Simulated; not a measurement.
# Preparing Ca3Al2N4 (C2/c) as a host crystal, part 2 of 4

Aim: the runs on the perfect crystal Ca3Al2N4 (C2/c) that a defect calculation needs first.

Plane-wave PAW DFT, PBEsol; relaxation of the host's cell and atoms; PAW set soft_1 (the session's first sound run).

So far: The structure; Host cell relaxation.

**3. Dielectric tensors of the host**

The response to a uniform electric field gives the electronic dielectric tensor.

This step: plane-wave PAW DFPT, PBEsol; dielectric tensors, Born charges and zone-centre modes of the host; PAW set soft_1.

Input file eps/input.yaml:

```yaml
crystal:
  lattice:
    - [5.250859721, -4.1034529611, 0.0067689327]
    - [5.250859721, 4.1034529611, 0.0067689327]
    - [-0.195773249, 0.0, 5.4727533108]
  atoms:
    - { symbol: Ca, position: [0.0219101927, 0.7470537973, 0.4539904047] }
    - { symbol: Ca, position: [0.9780898073, 0.2529462027, 0.5460095953] }
    - { symbol: Ca, position: [0.60147412, 0.39852588, 0.25] }
    - { symbol: Ca, position: [0.39852588, 0.60147412, 0.75] }
    - { symbol: Ca, position: [0.7470537973, 0.0219101927, 0.9539904047] }
    - { symbol: Ca, position: [0.2529462027, 0.9780898073, 0.0460095953] }
    - { symbol: Al, position: [0.1767387589, 0.4146936789, 0.0893937099] }
    - { symbol: Al, position: [0.8232612411, 0.5853063211, 0.9106062901] }
    - { symbol: Al, position: [0.5853063211, 0.8232612411, 0.4106062901] }
    - { symbol: Al, position: [0.4146936789, 0.1767387589, 0.5893937099] }
    - { symbol: "N", position: [0.0587519612, 0.6989447186, 0.9805058192] }
    - { symbol: "N", position: [0.4130595765, 0.2628563793, 0.9214921273] }
    - { symbol: "N", position: [0.3010552814, 0.9412480388, 0.5194941808] }
    - { symbol: "N", position: [0.2628563793, 0.4130595765, 0.4214921273] }
    - { symbol: "N", position: [0.6989447186, 0.0587519612, 0.4805058192] }
    - { symbol: "N", position: [0.7371436207, 0.5869404235, 0.5785078727] }
    - { symbol: "N", position: [0.9412480388, 0.3010552814, 0.0194941808] }
    - { symbol: "N", position: [0.5869404235, 0.7371436207, 0.0785078727] }
basis:
  ecutwfc: 420
hamiltonian:
  xc: pbesol
  pseudopotentials: { kind: paw, paw: { folder: soft_1 }, xc_functional: pbe }
kpoints:
  mp_grid: { grid: [4, 4, 5] }
scf:
  occupations: { method: fixed }
  max_iter: 100
phonons:
  method: dfpt
  dielectric: true
  rigid_motions: translations
```

Run with:

```
dft run input.yaml --threads 4 --pin off --max-ram 7536MiB --backend cpu --events-out ev --progress --plain --runs-dir out
```

Numbers of over 12 decimals in the logs are rounded to 6 here.

The program printed:

```text
[...]
Crystal: 18 atoms, lattice volume = 235.850 Å³
Basis set: ecut = 420 eV, 4619 PW (Γ), exchange–correlation on 90×90×80 points (8 copies of the dense FFT grid, shifted against one another)
Bands: 74, of which v1, the nominal top of the filled ones, is band 56 counted from 1 (55 counted from 0)
Symmetry: 4 space group operations
k-points: 42 of 80 (irreducible under 1 space group operation, time reversal used)
[...]
SCF iter   1: F=—  HF=-15914.803907 eV  |F-HF|=—  |Δ(HF+E_count)|=         —  Δρ=5.80e-2  dr2=1.26e1  ethr=3.10e-3  ⟨swp⟩=5.2  Hψ=10540  notcnv=0  defer=615
[...]
SCF iter  12: F=-15910.373072 eV  HF=-15910.373072 eV  |F-HF|=2.00e-11  |Δ(HF+E_count)|=  1.82e-11  Δρ=9.63e-8  dr2=2.21e-11  ethr=1.00e-12  ⟨swp⟩=17.5  Hψ=22680  notcnv=0
SCF 1 converged in 12 iterations: F = -15910.373072 eV  dr2 = 2.21e-11
[...]
NSCF: frozen V_eff on 7 k-points
DFPT response loops at Γ: preconditioner auto → Resta (q_TF=auto, 2.410 Å⁻¹)  ε∞=4.9 (no band partly filled); β = 1.00, the filter's whole step (`scf.mixing.beta` (0.50) is not read by the response loops at its default; [...]
── the response to a field inside a basis, on 4×4×6 k-points: an SCF that follows is theirs, and a resumed run solves both again ──
Bands: 57, of which v1, the nominal top of the filled ones, is band 56 counted from 1 (55 counted from 0)
k-points: 30 of 96
[...]
Eigensolver: Dense (30 Hₖ)
SCF iter   1: F=—  HF=-15910.078935 eV  |F-HF|=—  |Δ(HF+E_count)|=         —  Δρ=4.36e-4  dr2=1.44e-4  ethr=1.00e-1
[...]
SCF iter   5: F=-15910.079029 eV  HF=-15910.079029 eV  |F-HF|=1.72e-8  |Δ(HF+E_count)|=   1.05e-8  Δρ=4.45e-6  dr2=5.80e-8  ethr=5.04e-10
SCF 1 converged in 5 iterations: F = -15910.079029 eV  dr2 = 5.80e-8
[...]
SCF converged after 12 iterations
Free energy (F): -15910.373072 eV
[...]
Internal energy: -15910.373072 eV  (E = F + TS)
E sigma→0 (E₀):  -15910.373072 eV
Fermi energy:    8.506897 eV
[...]
--- Band table (eV; the first three rows and the last of 42) ---
[...]
[... further k-points left out ...]
--- Phonons (Γ-DFPT): 15 representative perturbations + reference, on 42 of 80 k-points (Σ response iterations 60) ---
  k mesh reduced under 1 symmetry operation, with k and −k counted as one. Each operation leaves every solved perturbation unchanged. A smaller set is not considered because the run solves the response to a homogeneous field
  ASR residual: 1.056e-4 → 0.000e0 eV/Å²; symmetrization residual: 6.962e-6 eV/Å²
  ASR residual per site (eV/Å²): 4.70e-5 4.70e-5 1.81e-5 1.81e-5 4.70e-5 4.70e-5 3.65e-5 3.65e-5 3.65e-5 3.65e-5 4.53e-5 1.06e-4 4.53e-5 1.06e-4 4.53e-5 1.06e-4 4.53e-5 1.06e-4
  Γ frequencies (cm⁻¹): 0.00 0.00 0.00 122.07 131.59 139.33 141.13 153.26 158.86 180.04 180.07 198.88 211.78 231.31 236.88 237.91 249.73 250.93 256.75 264.68 267.36 268.82 276.33 306.82 313.21 317.11 327.01 340.19 341.91 371.31 373.84 388.16 407.88 433.58 [...]
  ε∞ (high-frequency dielectric tensor):
        5.628897     0.000000     0.042527
        0.000000     5.679155     0.000000
        0.042527     0.000000     5.478512
  ε⁰ (static dielectric tensor: ions relaxed, cell fixed):
       16.380815    -0.000000    -0.457716
       -0.000000    16.127108     0.000000
       -0.457716     0.000000    22.651328
  ε⁰ − ε∞ (ionic part):
       10.751917    -0.000000    -0.500243
       -0.000000    10.447953     0.000000
       -0.500243     0.000000    17.172816
  softest optical mode at Γ: 122.07 cm⁻¹; the repairs (sum rule, projections) moved no ω² at Γ by more than (3.09 cm⁻¹)²
  Born effective charges Z* (e; rows j = field, columns β = displacement):
    site 0:
         2.41775   -0.19248   -0.01087
        -0.15123    2.54840    0.08754
         0.02957    0.05671    2.24176
    site 1:
         2.41775   -0.19248   -0.01087
        -0.15123    2.54840    0.08754
         0.02957    0.05671    2.24176
    site 2:
         2.68911    0.00000   -0.03801
         0.00000    1.97171    0.00000
         0.07227    0.00000    2.24058
    site 3:
         2.68911    0.00000   -0.03801
         0.00000    1.97171    0.00000
         0.07227    0.00000    2.24058
    site 4:
         2.41775    0.19248   -0.01087
         0.15123    2.54840   -0.08754
         0.02957   -0.05671    2.24176
    site 5:
         2.41775    0.19248   -0.01087
         0.15123    2.54840   -0.08754
         0.02957   -0.05671    2.24176
    site 6:
         2.05177   -0.12466    0.11656
        -0.20797    2.53769   -0.13986
         0.01288   -0.09546    2.27987
    site 7:
         2.05177   -0.12466    0.11656
        -0.20797    2.53769   -0.13986
         0.01288   -0.09546    2.27987
    site 8:
         2.05177    0.12466    0.11656
         0.20797    2.53769    0.13986
         0.01288    0.09546    2.27987
    site 9:
         2.05177    0.12466    0.11656
         0.20797    2.53769    0.13986
         0.01288    0.09546    2.27987
    site 10:
        -3.16320    0.00281    0.06599
[...]
site 11:
[...]
site 12:
[...]
site 13:
[...]
site 14:
[...]
site 15:
[...]
site 16:
[...]
site 17:
[...]
Z* charge neutrality: 5.062e-2 e pre-enforcement
  solved inside a basis spanned on kpoints, on 4×4×6 k-points, its susceptibility summed on 8×8×8: ε∞ is read to err by 3.3e-2, Z* by 2.0e-2 e (field_mesh: kpoints solves on kpoints); Z* is corrected for what the basis lacks
  optical modes at Γ without the LO–TO term, one row a degenerate level:
      ω (cm⁻¹)  modes    IR ((D/Å)²/amu)
[...]
optical modes at Γ + LO–TO along q̂ = [1.0000, 0.0000, 0.0000]:
      ω (cm⁻¹)  modes    IR ((D/Å)²/amu)
[...]
optical modes at Γ + LO–TO along q̂ = [0.0000, 1.0000, 0.0000]:
      ω (cm⁻¹)  modes    IR ((D/Å)²/amu)
[...]
optical modes at Γ + LO–TO along q̂ = [0.0000, 0.0000, 1.0000]:
      ω (cm⁻¹)  modes    IR ((D/Å)²/amu)
[...]
548.17      1            26.7397
        564.06      1            36.6478
        565.70      1             0.0000
        576.85      1             0.0000
        599.19      1            37.1175
        607.32      1             0.0000
        624.99      1             0.0000
        625.77      1             0.7845
        683.05      1             0.0000
        718.77      1            19.4950
        742.65      1             0.0000
        768.10      1           104.4826
```

It took 8.9 min on 4 threads of Arm Neoverse V2, shared host; peak memory 3.6 GiB; 35 min of CPU time.

Electronic dielectric tensor:

```
5.63 0.00 0.04
0.00 5.68 0.00
0.04 0.00 5.48
```

Static dielectric tensor:

```
16.38  0.00 -0.46
 0.00 16.13  0.00
-0.46  0.00 22.65
```

The principal values of the electronic dielectric tensor are 5.47, 5.64 and 5.68. The principal values of the static dielectric tensor are 16.13, 16.35 and 22.68.

**4. Primitive cell on a dense mesh**

A dense mesh gives the host's converged energy, against which the supercell's sampling is tested.

This step: plane-wave PAW DFT, PBEsol; single point of the host's primitive cell on a dense mesh; PAW set soft_1.

dense/input.yaml, as its differences from eps/input.yaml of step 3:

```diff
@@ -26,2 +26,3 @@
   ecutwfc: 420
+  xc_grid: 2
 hamiltonian:
@@ -30,9 +31,5 @@
 kpoints:
-  mp_grid: { grid: [4, 4, 5] }
+  mp_grid: { grid: [5, 5, 5] }
 scf:
-  occupations: { method: fixed }
-  max_iter: 100
-phonons:
-  method: dfpt
-  dielectric: true
-  rigid_motions: translations
+  occupations: { method: fermi_dirac, width: 0.01 }
+  max_iter: 80
```

The program printed:

```text
[...]
Crystal: 18 atoms, lattice volume = 235.850 Å³
Basis set: ecut = 420 eV, 4619 PW (Γ), exchange–correlation on 90×90×80 points (8 copies of the dense FFT grid, shifted against one another)
Bands: 74, of which v1, the nominal top of the filled ones, is band 56 counted from 1 (55 counted from 0)
Symmetry: 4 space group operations
[...]
k-points: 39 of 125
[...]
SCF iter   1: F=—  HF=-15914.805153 eV  |F-HF|=—  |Δ(HF+E_count)|=         —  Δρ=5.80e-2  dr2=1.26e1  ethr=3.10e-3  ⟨swp⟩=7.7  Hψ=13181  notcnv=0  defer=134
[...]
SCF iter   9: F=-15910.373239 eV  HF=-15910.373239 eV  |F-HF|=9.57e-9  |Δ(HF+E_count)|=   9.98e-7  Δρ=4.98e-6  dr2=5.49e-8  ethr=2.11e-10  ⟨swp⟩=1.0  Hψ=6011  notcnv=0
SCF 1 converged in 9 iterations: F = -15910.373239 eV  dr2 = 5.49e-8
[...]
SCF converged after 9 iterations
Free energy (F): -15910.373239 eV
[...]
Internal energy: -15910.373239 eV  (E = F + TS)
E sigma→0 (E₀):  -15910.373239 eV
Fermi energy:    9.752544 eV
[...]
```

Elapsed: 8 s, on 4 threads; peak memory 0.97 GiB; 32 s of CPU time.

**5. Self-consistent run**

This step: plane-wave PAW DFT, PBEsol; single point of the defect-free supercell, a test of its k-points; PAW set soft_1.

System of this step: Ca3Al2N4 (C2/c). The cell holds 72 atoms: 24 Ca, 16 Al and 32 N. Cell: a = 9.866 Å, b = 11.675 Å, c = 13.328 Å, α = 45.9°, β = 60.2°, γ = 75.9°.

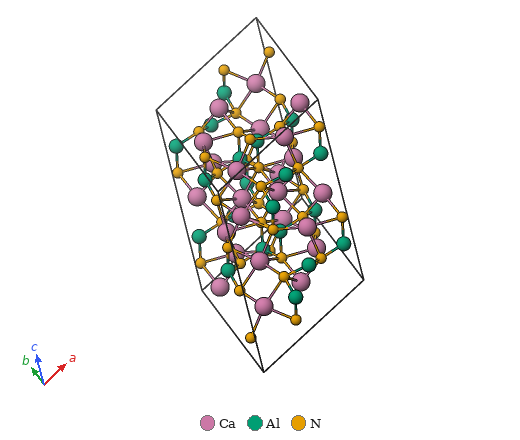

The cell of this step (calcium pink, aluminium teal, nitrogen orange). Some periodic images of atoms are drawn too.

Input file pristine.sampling/input.yaml:

```yaml
crystal:
  lattice:
    - [-0.195773249, 8.2069059222, 5.4727533108]
    - [10.3059461929, 0.0, 5.4862911762]
    - [10.5017194419, 8.2069059222, 0.0135378654]
  atoms:
    - { symbol: Ca, position: [0.216040106, 0.2379502987, 0.1465316963] }
    - { symbol: Ca, position: [0.216040106, 0.2379502987, 0.6465316963] }
    - { symbol: Ca, position: [0.716040106, 0.7379502987, 0.1465316963] }
    - { symbol: Ca, position: [0.716040106, 0.7379502987, 0.6465316963] }
    - { symbol: Ca, position: [0.283959894, 0.2620497013, 0.3534683037] }
    - { symbol: Ca, position: [0.283959894, 0.2620497013, 0.8534683037] }
    - { symbol: Ca, position: [0.783959894, 0.7620497013, 0.3534683037] }
    - { symbol: Ca, position: [0.783959894, 0.7620497013, 0.8534683037] }
    - { symbol: Ca, position: [0.32426294, 0.92573706, 0.07426294] }
    - { symbol: Ca, position: [0.32426294, 0.92573706, 0.57426294] }
    - { symbol: Ca, position: [0.82426294, 0.42573706, 0.07426294] }
    - { symbol: Ca, position: [0.82426294, 0.42573706, 0.57426294] }
    - { symbol: Ca, position: [0.17573706, 0.57426294, 0.42573706] }
    - { symbol: Ca, position: [0.17573706, 0.57426294, 0.92573706] }
    - { symbol: Ca, position: [0.67573706, 0.07426294, 0.42573706] }
    - { symbol: Ca, position: [0.67573706, 0.07426294, 0.92573706] }
    - { symbol: Ca, position: [0.1034683037, 0.850522101, 0.033959894] }
    - { symbol: Ca, position: [0.1034683037, 0.850522101, 0.533959894] }
    - { symbol: Ca, position: [0.6034683037, 0.350522101, 0.033959894] }
    - { symbol: Ca, position: [0.6034683037, 0.350522101, 0.533959894] }
    - { symbol: Ca, position: [0.3965316963, 0.649477899, 0.466040106] }
    - { symbol: Ca, position: [0.3965316963, 0.649477899, 0.966040106] }
    - { symbol: Ca, position: [0.8965316963, 0.149477899, 0.466040106] }
    - { symbol: Ca, position: [0.8965316963, 0.149477899, 0.966040106] }
    - { symbol: Al, position: [0.4563274755, 0.6330662344, 0.1626499845] }
    - { symbol: Al, position: [0.4563274755, 0.6330662344, 0.6626499845] }
    - { symbol: Al, position: [0.9563274755, 0.1330662344, 0.1626499845] }
    - { symbol: Al, position: [0.9563274755, 0.1330662344, 0.6626499845] }
    - { symbol: Al, position: [0.0436725245, 0.8669337656, 0.3373500155] }
    - { symbol: Al, position: [0.0436725245, 0.8669337656, 0.8373500155] }
    - { symbol: Al, position: [0.5436725245, 0.3669337656, 0.3373500155] }
    - { symbol: Al, position: [0.5436725245, 0.3669337656, 0.8373500155] }
    - { symbol: Al, position: [0.4126499845, 0.9979563056, 0.2063274755] }
    - { symbol: Al, position: [0.4126499845, 0.9979563056, 0.7063274755] }
    - { symbol: Al, position: [0.9126499845, 0.4979563056, 0.2063274755] }
    - { symbol: Al, position: [0.9126499845, 0.4979563056, 0.7063274755] }
    - { symbol: Al, position: [0.0873500155, 0.5020436944, 0.2936725245] }
    - { symbol: Al, position: [0.0873500155, 0.5020436944, 0.7936725245] }
    - { symbol: Al, position: [0.5873500155, 0.0020436944, 0.2936725245] }
    - { symbol: Al, position: [0.5873500155, 0.0020436944, 0.7936725245] }
    - { symbol: "N", position: [0.460876929, 0.5196288902, 0.3592194497] }
    - { symbol: "N", position: [0.460876929, 0.5196288902, 0.8592194497] }
    - { symbol: "N", position: [0.960876929, 0.0196288902, 0.3592194497] }
    - { symbol: "N", position: [0.960876929, 0.0196288902, 0.8592194497] }
    - { symbol: "N", position: [0.2542162754, 0.6672758519, 0.170682126] }
    - { symbol: "N", position: [0.2542162754, 0.6672758519, 0.670682126] }
    - { symbol: "N", position: [0.7542162754, 0.1672758519, 0.170682126] }
    - { symbol: "N", position: [0.7542162754, 0.1672758519, 0.670682126] }
    - { symbol: "N", position: [0.1092194497, 0.4102747311, 0.210876929] }
    - { symbol: "N", position: [0.1092194497, 0.4102747311, 0.710876929] }
    - { symbol: "N", position: [0.6092194497, 0.9102747311, 0.210876929] }
    - { symbol: "N", position: [0.6092194497, 0.9102747311, 0.710876929] }
    - { symbol: "N", position: [0.079317874, 0.3421742533, 0.4957837246] }
    - { symbol: "N", position: [0.079317874, 0.3421742533, 0.9957837246] }
    - { symbol: "N", position: [0.579317874, 0.8421742533, 0.4957837246] }
    - { symbol: "N", position: [0.579317874, 0.8421742533, 0.9957837246] }
    - { symbol: "N", position: [0.3907805503, 0.0897252689, 0.289123071] }
    - { symbol: "N", position: [0.3907805503, 0.0897252689, 0.789123071] }
    - { symbol: "N", position: [0.8907805503, 0.5897252689, 0.289123071] }
    - { symbol: "N", position: [0.8907805503, 0.5897252689, 0.789123071] }
    - { symbol: "N", position: [0.420682126, 0.1578257467, 0.0042162754] }
    - { symbol: "N", position: [0.420682126, 0.1578257467, 0.5042162754] }
    - { symbol: "N", position: [0.920682126, 0.6578257467, 0.0042162754] }
    - { symbol: "N", position: [0.920682126, 0.6578257467, 0.5042162754] }
    - { symbol: "N", position: [0.039123071, 0.9803711098, 0.1407805503] }
    - { symbol: "N", position: [0.039123071, 0.9803711098, 0.6407805503] }
    - { symbol: "N", position: [0.539123071, 0.4803711098, 0.1407805503] }
    - { symbol: "N", position: [0.539123071, 0.4803711098, 0.6407805503] }
    - { symbol: "N", position: [0.2457837246, 0.8327241481, 0.329317874] }
    - { symbol: "N", position: [0.2457837246, 0.8327241481, 0.829317874] }
    - { symbol: "N", position: [0.7457837246, 0.3327241481, 0.329317874] }
    - { symbol: "N", position: [0.7457837246, 0.3327241481, 0.829317874] }
basis:
  ecutwfc: 420
  xc_grid: 2
hamiltonian:
  xc: pbesol
  pseudopotentials: { kind: paw, paw: { folder: soft_1 }, xc_functional: pbe }
kpoints:
  mp_grid: { grid: [1, 1, 1], shift: [0.25, 0.25, 0.25] }
scf:
  occupations: { method: fermi_dirac, width: 0.01 }
  max_iter: 80
```

The program printed:

```text
[...]
Crystal: 72 atoms, lattice volume = 943.400 Å³
Basis set: ecut = 420 eV, 18479 PW (Γ), exchange–correlation on 144×160×180 points (8 copies of the dense FFT grid, shifted against one another)
Bands: 296, of which v1, the nominal top of the filled ones, is band 224 counted from 1 (223 counted from 0)
Symmetry: 8 space group operations
k-points: 1
[...]
SCF iter   1: F=—  HF=-63658.878872 eV  |F-HF|=—  |Δ(HF+E_count)|=         —  Δρ=5.82e-2  dr2=5.06e1  ethr=3.10e-3  ⟨swp⟩=6.0  Hψ=1181  notcnv=0  defer=49
[...]
SCF iter   9: F=-63641.101223 eV  HF=-63641.101223 eV  |F-HF|=1.65e-8  |Δ(HF+E_count)|=   4.05e-6  Δρ=5.47e-6  dr2=2.74e-7  ethr=2.11e-10  ⟨swp⟩=3.0  Hψ=539  notcnv=0
SCF 1 converged in 9 iterations: F = -63641.101223 eV  dr2 = 2.74e-7
[...]
SCF converged after 9 iterations
Free energy (F): -63641.101223 eV
[...]
Internal energy: -63641.101223 eV  (E = F + TS)
E sigma→0 (E₀):  -63641.101223 eV
Fermi energy:    9.726086 eV
[...]
```

Run time: 5.5 s. Hardware: 4 threads; peak memory 1.7 GiB; 20 s of CPU time.

Numbers from this step:

```yaml
energy_over_dense_mesh: 0.005441 eV/atom
```

(Continued in part 3 of 4.)

[Logs are printed without paths, hosts, clocks, repeated set-up lines and the standing remarks that a program may print on its own settings, such as how far it seeks lower states.]

[Hosts, paths, dates, database ids (printed as entryN), source tags and the programs' standing remarks are cut or masked in the printed files.]

[Runs of the host that timed out are not shown.]

[For some hosts the program warned that the k-mesh of the response run may be too coarse for force constants and the static dielectric constant; such warnings are not always shown.]
